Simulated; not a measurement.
Geometry relaxation, with input and output: C (part 1 of 3)

C (slab, 11 atoms in the cell), computed with DFT LDA, scalar-relativistic, plane waves, PAW, PAW set soft_1, spin-polarised.

The structure derives from an entry of the Crystallography Open Database. The input holds or restrains some coordinates. Forces given for the steps count only the free coordinates.

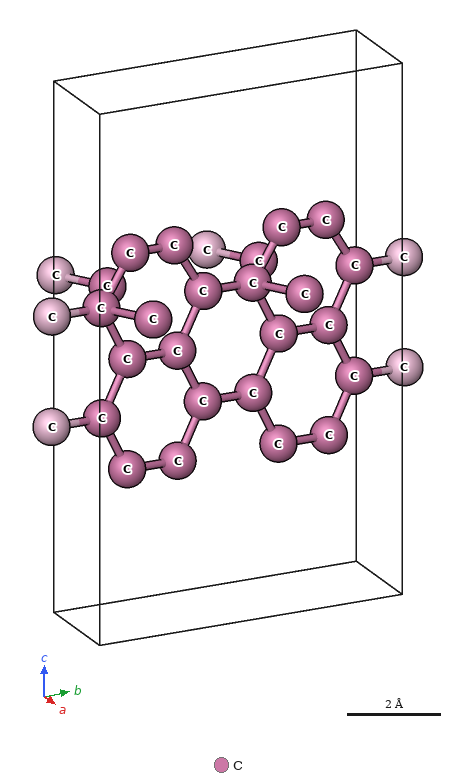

The input geometry (ball-and-stick view of the 1 × 2 repeat of the cell, with the vacuum cut short, seen slightly off an axis; neighbours outside the cell are drawn fainter). An atom can appear more than once, as a periodic image. Near neighbours in the periodic cell (some may lie outside the picture): C has 2 C at 1.23 to 1.41 Å; C has 3 C at 1.38 to 1.43 Å; C has 4 C at 1.38 to 1.66 Å; C has 1 C at 1.66 Å.

The input
```yaml
crystal:
  lattice:
    - [3.600775878, 0.0, 0.0]
    - [-1.659706549, 3.895390621, 0.0]
    - [0.0, 0.0, 20.2916832249]
  atoms:
    - { symbol: C, position: [0.500225802, 0.3334086007, 0.1971250958] }
    - { symbol: C, position: [0.499774198, 0.6665913993, 0.1971250958] }
    - { symbol: C, position: [0.500225802, 0.8334086007, 0.2573624142] }
    - { symbol: C, position: [0.499774198, 0.1665913993, 0.2573624142] }
    - { symbol: C, position: [0.500091611, 0.3353041227, 0.3175585836] }
    - { symbol: C, position: [0.499908389, 0.6646958773, 0.3175585836] }
    - { symbol: C, position: [0.500124519, 0.8366737309, 0.3780040013] }
    - { symbol: C, position: [0.499875481, 0.1633262691, 0.3780040013] }
    - { symbol: C, position: [0.5003807576, 0.3543365541, 0.4332653495] }
    - { symbol: C, position: [0.4996192424, 0.6456634459, 0.4332653495] }
    - { symbol: C, position: [1.0003807576, 0.3543365541, 0.3784450578], spin: 2.0 }
basis:
  ecutwfc: 420
kpoints:
  mp_grid: { grid: [8, 7, 1] }
hamiltonian:
  xc: lda
  pseudopotentials: { kind: paw, paw: { folder: soft_1 } }
scf:
  occupations: { method: gaussian, width: 0.05 }
output:
  forces: true
  eigenvalues: true
  populations: true
  write_density: true
  write_potential: true
  elf: true
  volumetric_format: npy
magnetization:
  spin_polarized: true
relax:
  adjacent_minimum: "off"
  f_tol: 0.025
  max_steps: 16
  constraints: [{ sites: [0, 1, 2, 3, 4, 5, 6, 7, 8, 9] }, { sites: [10], fix: xy }]
efield:
  axis: 3
  dipole_correction: true
  ramp_width: 0.04
```

Command:
```bash
dft run input.yaml --threads 2 --pin off --max-ram 6144MiB --backend cpu --events-out ev --progress --plain --runs-dir out
```

Output
```
Warning: [file] the record states the generating functional pbe (its physics header spells it `PBE`), which answers neither for hamiltonian.xc's functional nor for the lda family's — results may be inconsistent (PPs are generated against a specific XC)
Engine: dft, aarch64-unknown-linux-gnu
Pseudopotentials: kind: paw
Pseudopotential: C, paw, valence charge 4, recommended cutoff 420 eV (normal), [file]
Functional definition: SPW92
  exchange = slater_x
  correlation = pw_c
Crystal: 11 atoms, lattice volume = 284.620 Å³
Basis set: ecut = 420 eV, 5505 PW (Γ)
Bands: 34, of which v1, the nominal top of the filled ones, is band 22 counted from 1 (21 counted from 0)
Symmetry: 1 space group operations
k-points: 29 of 56 (time reversal used)
Non-local potential: C, projectors of the file, l = 0: 2, l = 1: 2, l = 2: 1
PAW form: soft (Blöchl's): semilocal exchange-correlation on the pseudo side does not see the compensation charge
PAW frozen core: C, regenerated for the run's functional, and the local potential with it (the file was generated under x = pbe(κ = 0.804, μ = 0.2195149727645171), c = pbe(β = 0.06672455060314922))
PAW one-centre angular grid: C, 110 points (default); XC on 64 Gauss nodes
Initial density: superposition of atomic densities (neutral atoms: chi_scale 0, normalization atom)
Starting moments: Σ|m| = 2 μB on 1 of 11 sites
Initial wavefunctions: pseudopotential atomic-orbital guess
Functional: x = slater, c = lda
SCF iter   1: F=—  HF=-2660.467252 eV  |F-HF|=—  |Δ(HF+E_count)|=         —  Δρ=4.48e-2 (↑4.48e-2 ↓3.88e-2)  dr2=2.14e1  dr2_m=5.93e-1  M=0.581 μB ∫|m|=0.745 μB  β_m=0.30  ethr=3.10e-3  p=0.000 e·Å  D=3.61e-7 V/Å  ΔV_dip=-0.00 eV  dr2_dipole=1.56e0  V_vac-E_F(+/−)=7.99/7.99 eV  ⟨swp⟩=8.7  Hψ=11401  notcnv=0  defer=41
efield: sawtooth ramp at fractional position 0.7952 (placed from the atoms, in the widest stretch of the axis that holds none; the zero of the levels goes with the place), width 0.0400; the density the first Hamiltonian is built on has a dipole p = 0.000 e·Å; the dipole correction subtracts the counter field D = 3.61e-7 V/Å, which shifts the + side's vacuum level by -0.00 eV against the − side's; the planar-averaged density in the ramp window peaks in size at 7.9e-7 e/Å³
preconditioner: auto → LDOS  [metal: Δε(μ)=0.025 eV  Ē_g=14.205 eV  σ=0.050 eV  W_gap=0.28  n_scr=42 (ndim 8)  ℏωp=14.6 eV  f_vac=0.601  D(μ)=2.73/eV (n_scr^D=8)]
spin=Collinear: LDOS preconditioning applied to the charge; magnetization (m = ρ↑ − ρ↓) channel mixes plain (no charge-response kernel on spin).
SCF iter   2: F=—  HF=-2656.483805 eV  |F-HF|=—  |Δ(HF+E_count)|=    3.98e0  Δρ=2.90e-2 (↑2.90e-2 ↓2.44e-2)  dr2=8.18e0  dr2_m=3.14e-1  M=0.603 μB ∫|m|=0.711 μB  β_m=0.30  ethr=3.10e-3  p=0.047 e·Å  D=3.00e-2 V/Å  ΔV_dip=-0.61 eV  dr2_dipole=5.17e-1  V_vac-E_F(+/−)=6.97/7.58 eV  ⟨swp⟩=2.1  Hψ=4002  notcnv=0  defer=339  κ⁻¹=1.0e0(r=1)
SCF iter   3: F=—  HF=-2654.143093 eV  |F-HF|=—  |Δ(HF+E_count)|=    2.34e0  Δρ=1.06e-2 (↑1.06e-2 ↓8.81e-3)  dr2=3.26e-1  dr2_m=1.55e-1  M=0.627 μB ∫|m|=0.700 μB  β_m=0.30  ethr=3.10e-3  p=0.109 e·Å  D=6.94e-2 V/Å  ΔV_dip=-1.41 eV  dr2_dipole=1.11e-3  V_vac-E_F(+/−)=5.49/6.90 eV  ⟨swp⟩=3.3  Hψ=3575  notcnv=0  defer=339  κ⁻¹=4.8e-3(r=2)
SCF iter   4: F=—  HF=-2654.147062 eV  |F-HF|=—  |Δ(HF+E_count)|=   3.97e-3  Δρ=7.25e-3 (↑7.25e-3 ↓6.16e-3)  dr2=3.58e-2  dr2_m=1.06e-1  M=0.565 μB ∫|m|=0.625 μB  β_m=0.30  ethr=7.40e-4  p=0.097 e·Å  D=6.18e-2 V/Å  ΔV_dip=-1.25 eV  dr2_dipole=1.06e-3  V_vac-E_F(+/−)=5.47/6.72 eV  ⟨swp⟩=3.0  Hψ=3669  notcnv=0  defer=353  κ⁻¹=8.1e-4(r=3)
SCF iter   5: F=—  HF=-2654.191359 eV  |F-HF|=—  |Δ(HF+E_count)|=   4.43e-2  Δρ=5.56e-3 (↑5.56e-3 ↓5.05e-3)  dr2=7.17e-3  dr2_m=7.13e-2  M=0.524 μB ∫|m|=0.571 μB  β_m=0.30  ethr=8.14e-5  p=0.092 e·Å  D=5.86e-2 V/Å  ΔV_dip=-1.19 eV  dr2_dipole=1.19e-4  V_vac-E_F(+/−)=5.48/6.67 eV  ⟨swp⟩=1.9  Hψ=2372  notcnv=0  defer=353  κ⁻¹=3.8e-4(r=4)
SCF iter   6: F=—  HF=-2654.222348 eV  |F-HF|=—  |Δ(HF+E_count)|=   3.10e-2  Δρ=4.36e-3 (↑4.36e-3 ↓4.22e-3)  dr2=7.36e-4  dr2_m=4.77e-2  M=0.496 μB ∫|m|=0.531 μB  β_m=0.30  ethr=1.63e-5  p=0.090 e·Å  D=5.70e-2 V/Å  ΔV_dip=-1.16 eV  dr2_dipole=1.22e-5  V_vac-E_F(+/−)=5.48/6.63 eV  ⟨swp⟩=2.1  Hψ=2912  notcnv=0  defer=353  κ⁻¹=2.3e-5(r=5)
SCF iter   7: F=—  HF=-2654.242824 eV  |F-HF|=—  |Δ(HF+E_count)|=   2.05e-2  Δρ=3.63e-3 (↑3.63e-3 ↓3.61e-3)  dr2=1.60e-4  dr2_m=3.42e-2  M=0.460 μB ∫|m|=0.489 μB  β_m=0.30  ethr=1.67e-6  p=0.089 e·Å  D=5.68e-2 V/Å  ΔV_dip=-1.15 eV  dr2_dipole=1.34e-6  V_vac-E_F(+/−)=5.47/6.62 eV  ⟨swp⟩=2.4  Hψ=3018  notcnv=0  defer=353  κ⁻¹=8.2e-6(r=6)
SCF iter   8: F=—  HF=-2654.257469 eV  |F-HF|=—  |Δ(HF+E_count)|=   1.46e-2  Δρ=3.22e-3 (↑3.15e-3 ↓3.22e-3)  dr2=2.58e-4  dr2_m=2.64e-2  M=0.410 μB ∫|m|=0.438 μB  β_m=0.85  ethr=3.65e-7  p=0.089 e·Å  D=5.66e-2 V/Å  ΔV_dip=-1.15 eV  dr2_dipole=2.87e-6  V_vac-E_F(+/−)=5.48/6.62 eV  ⟨swp⟩=3.1  Hψ=3565  notcnv=0  defer=353
Mixer restart at iter 8: flushing history
spin-set hold released at iteration 8 (site moments contracting): the magnetisation degrees of freedom join the quasi-Newton model from the next iteration; the mixer history was flushed
SCF iter   9: F=—  HF=-2654.284311 eV  |F-HF|=—  |Δ(HF+E_count)|=   2.68e-2  Δρ=2.16e-3 (↑1.99e-3 ↓2.16e-3)  dr2=1.51e-3  dr2_m=1.09e-2  M=0.288 μB ∫|m|=0.312 μB  β_m=0.58  ethr=3.65e-7  p=0.089 e·Å  D=5.66e-2 V/Å  ΔV_dip=-1.15 eV  dr2_dipole=9.40e-6  V_vac-E_F(+/−)=5.48/6.62 eV  ⟨swp⟩=3.1  Hψ=4252  notcnv=0  defer=351
density mixer auto → msr1: a metal under ldos (density of states about μ 1.00 of a free-electron gas's, 42 screened modes)
SCF iter  10: F=—  HF=-2654.301165 eV  |F-HF|=—  |Δ(HF+E_count)|=   1.69e-2  Δρ=7.89e-4 (↑7.89e-4 ↓6.85e-4)  dr2=6.69e-3  dr2_m=8.00e-4  M=0.127 μB ∫|m|=0.133 μB  β_m=0.70  ethr=3.65e-7  p=0.089 e·Å  D=5.69e-2 V/Å  ΔV_dip=-1.15 eV  dr2_dipole=2.38e-4  V_vac-E_F(+/−)=5.45/6.60 eV  ⟨swp⟩=4.0  Hψ=5346  notcnv=0  defer=348
SCF iter  11: F=—  HF=-2654.302447 eV  |F-HF|=—  |Δ(HF+E_count)|=   1.28e-3  Δρ=4.58e-4 (↑4.58e-4 ↓4.06e-4)  dr2=2.70e-3  dr2_m=2.58e-4  M=0.122 μB ∫|m|=0.125 μB  β_m=0.85  ethr=3.65e-7  p=0.089 e·Å  D=5.69e-2 V/Å  ΔV_dip=-1.15 eV  dr2_dipole=7.13e-5  V_vac-E_F(+/−)=5.45/6.61 eV  ⟨swp⟩=2.1  Hψ=3330  notcnv=0  defer=345
SCF iter  12: F=—  HF=-2654.302805 eV  |F-HF|=—  |Δ(HF+E_count)|=   3.57e-4  Δρ=2.13e-4 (↑1.22e-4 ↓2.13e-4)  dr2=4.64e-4  dr2_m=3.37e-5  M=0.094 μB ∫|m|=0.096 μB  β_m=0.79  ethr=3.65e-7  p=0.089 e·Å  D=5.69e-2 V/Å  ΔV_dip=-1.15 eV  dr2_dipole=1.34e-5  V_vac-E_F(+/−)=5.46/6.61 eV  ⟨swp⟩=2.1  Hψ=2916  notcnv=0  defer=345
SCF iter  13: F=—  HF=-2654.302810 eV  |F-HF|=—  |Δ(HF+E_count)|=   4.91e-6  Δρ=1.27e-4 (↑6.20e-5 ↓1.27e-4)  dr2=8.37e-5  dr2_m=1.82e-5  M=0.084 μB ∫|m|=0.085 μB  β_m=0.89  ethr=3.65e-7  p=0.089 e·Å  D=5.68e-2 V/Å  ΔV_dip=-1.15 eV  dr2_dipole=1.57e-6  V_vac-E_F(+/−)=5.46/6.61 eV  ⟨swp⟩=2.6  Hψ=2621  notcnv=0  defer=345
SCF iter  14: F=—  HF=-2654.302843 eV  |F-HF|=—  |Δ(HF+E_count)|=   3.35e-5  Δρ=5.45e-5 (↑5.45e-5 ↓5.44e-5)  dr2=2.94e-6  dr2_m=7.09e-6  M=0.073 μB ∫|m|=0.074 μB  β_m=0.95  ethr=3.55e-8  p=0.089 e·Å  D=5.67e-2 V/Å  ΔV_dip=-1.15 eV  dr2_dipole=6.07e-8  V_vac-E_F(+/−)=5.46/6.62 eV  ⟨swp⟩=24.2  Hψ=23295  notcnv=0
SCF iter  15: F=—  HF=-2654.302875 eV  |F-HF|=—  |Δ(HF+E_count)|=   3.19e-5  Δρ=6.14e-5 (↑5.39e-5 ↓6.14e-5)  dr2=4.59e-5  dr2_m=4.92e-6  M=0.055 μB ∫|m|=0.056 μB  β_m=0.97  ethr=6.69e-9  p=0.089 e·Å  D=5.67e-2 V/Å  ΔV_dip=-1.15 eV  dr2_dipole=1.33e-6  V_vac-E_F(+/−)=5.46/6.62 eV  ⟨swp⟩=15.7  Hψ=18052  notcnv=0  recentre
SCF iter  16: F=—  HF=-2654.302886 eV  |F-HF|=—  |Δ(HF+E_count)|=   1.08e-5  Δρ=5.00e-5 (↑4.13e-5 ↓5.00e-5)  dr2=2.91e-5  dr2_m=2.86e-6  M=0.043 μB ∫|m|=0.044 μB  β_m=0.99  ethr=6.69e-9  p=0.089 e·Å  D=5.67e-2 V/Å  ΔV_dip=-1.15 eV  dr2_dipole=3.68e-7  V_vac-E_F(+/−)=5.46/6.61 eV  ⟨swp⟩=2.8  Hψ=3000  notcnv=0
SCF iter  17: F=—  HF=-2654.302897 eV  |F-HF|=—  |Δ(HF+E_count)|=   1.09e-5  Δρ=1.69e-5 (↑1.68e-5 ↓1.69e-5)  dr2=1.74e-6  dr2_m=4.86e-7  M=0.021 μB ∫|m|=0.021 μB  β_m=0.99  ethr=6.69e-9  p=0.089 e·Å  D=5.68e-2 V/Å  ΔV_dip=-1.15 eV  dr2_dipole=1.85e-8  V_vac-E_F(+/−)=5.46/6.61 eV  ⟨swp⟩=12.9  Hψ=17614  notcnv=0
SCF iter  18: F=—  HF=-2654.302900 eV  |F-HF|=—  |Δ(HF+E_count)|=   2.98e-6  Δρ=9.59e-6 (↑9.29e-6 ↓9.59e-6)  dr2=3.74e-7  dr2_m=1.60e-7  M=0.009 μB ∫|m|=0.009 μB  β_m=0.96  ethr=3.95e-9  p=0.089 e·Å  D=5.68e-2 V/Å  ΔV_dip=-1.15 eV  dr2_dipole=2.17e-9  V_vac-E_F(+/−)=5.46/6.61 eV  ⟨swp⟩=13.9  Hψ=16827  notcnv=0
SCF iter  19: F=—  HF=-2654.302901 eV  |F-HF|=—  |Δ(HF+E_count)|=   6.97e-7  Δρ=5.02e-6 (↑5.02e-6 ↓4.60e-6)  dr2=8.30e-8  dr2_m=4.64e-8  M=0.003 μB ∫|m|=0.003 μB  β_m=0.98  ethr=8.49e-10  p=0.089 e·Å  D=5.68e-2 V/Å  ΔV_dip=-1.15 eV  dr2_dipole=7.73e-9  V_vac-E_F(+/−)=5.46/6.61 eV  ⟨swp⟩=12.9  Hψ=15670  notcnv=0
SCF iter  20: F=—  HF=-2654.302901 eV  |F-HF|=—  |Δ(HF+E_count)|=   1.27e-7  Δρ=2.75e-6 (↑2.75e-6 ↓2.20e-6)  dr2=3.64e-8  dr2_m=1.22e-8  M=0.000 μB ∫|m|=0.001 μB  β_m=0.99  ethr=1.89e-10  p=0.089 e·Å  D=5.68e-2 V/Å  ΔV_dip=-1.15 eV  dr2_dipole=8.75e-9  V_vac-E_F(+/−)=5.46/6.61 eV  ⟨swp⟩=11.9  Hψ=14157  notcnv=0
iter 21 did not close the SCF: its close was put off for the exchange–correlation potential of the local minority spin (scf_convergence_deferred on its scf_iter line)
SCF iter  21: F=-2654.302901 eV  HF=-2654.302901 eV  |F-HF|=2.35e-9  |Δ(HF+E_count)|=   2.35e-8  Δρ=1.41e-6 (↑1.41e-6 ↓1.37e-6)  dr2=8.43e-9  dr2_m=3.27e-9  M=-0.000 μB ∫|m|=0.000 μB  β_m=0.95  ethr=8.27e-11  p=0.089 e·Å  D=5.68e-2 V/Å  ΔV_dip=-1.15 eV  dr2_dipole=3.11e-10  V_vac-E_F(+/−)=5.46/6.61 eV  ⟨swp⟩=10.1  Hψ=12644  notcnv=0
SCF iter  22: F=-2654.302901 eV  HF=-2654.302901 eV  |F-HF|=9.46e-11  |Δ(HF+E_count)|=   6.18e-9  Δρ=5.21e-7 (↑5.00e-7 ↓5.21e-7)  dr2=9.67e-10  dr2_m=4.50e-10  M=-0.000 μB ∫|m|=0.000 μB  ethr=1.92e-11  p=0.089 e·Å  D=5.68e-2 V/Å  ΔV_dip=-1.15 eV  dr2_dipole=4.05e-12  V_vac-E_F(+/−)=5.46/6.61 eV  ⟨swp⟩=7.5  Hψ=12176  notcnv=0
WARN: the starting moments were not kept: the SCF closed with an absolute magnetisation of 2.0e-4 μB, where they sum to 2 μB in size (1 site). That is at most 0.1 of that sum. Measured as dr2_m measures the in/out step, that magnetisation stands 4.9e-9 eV from none, at or under the dr2_threshold of 1.6e-5 eV: it is no larger than a step whose dr2_m would equal this threshold. The system may hold no moment; this SCF shows only that its start led to no more than that. To try another start: raise the starting moments (crystal.atoms[].spin, magnetization.per_species, magnetization.initial_magnetization, or on a non-collinear deck that types none of these the spinor_matrix: blocks that start its atoms; where the total moment is fixed, keep their sum and leave initial_magnetization as it is; typed ones take the place of any that the run laid by itself, positive ones on a crystal's lanthanoids without a Hubbard term where scf.initial_density.shell_occupations: [] is typed) or, if the notice of its spin-set hold's release reads "site moments contracting" or "site moments show no strong build", lengthen the hold (scf.mixing.spin_hold: { on: { confirm: 4 } }). Each may lead to a state that holds a moment. A second SCF, from the converged charge density, with the starting moments and any scf.initial_density.shell_occupations laid on it anew, would have followed, and was not run: the deck does not ask for one (magnetization.retry_lost_moments is false, the default). To let it run, set magnetization.retry_lost_moments: true and run the deck again, where that key's refused combinations let it; where memory then withholds it, that run's warning says so.
SCF 1 converged in 22 iterations: F = -2654.302901 eV  dr2 = 9.67e-10
  greatest PAW one-centre occupation: 0.777 electrons in one spin orbital (limit 2), on the C atom at site 10 (counted from 0), in its partial waves of l = 0
relax step   1: F+E_penalty+E_count = -2654.30290076 eV  Δ(F+E_penalty+E_count) = +0.000e0 eV  max|allowed force component| = 2.032e-1 eV/Å  Δτ_max = 0.0000 Å  (22 SCF iters, dr2 threshold 1.56e-5 eV, accepted)
Initial density: handed on by an earlier stage of this run
Starting moments: Σ|m| = 2 μB on 1 of 11 sites; this step starts from the density that it was given
Initial wavefunctions: those handed on with the density
iter 1 solved again at ethr=2.93e-7 eV; its pass at ethr=3.10e-3 eV (dr2=1.29e-4 eV) is discarded
```

A run of the LDA relaxation behind this (11 atoms in its input) took 22 min on 2 threads of Arm Neoverse N1, with a peak memory of 0.71 GiB. The host was shared, and the program was a development build.
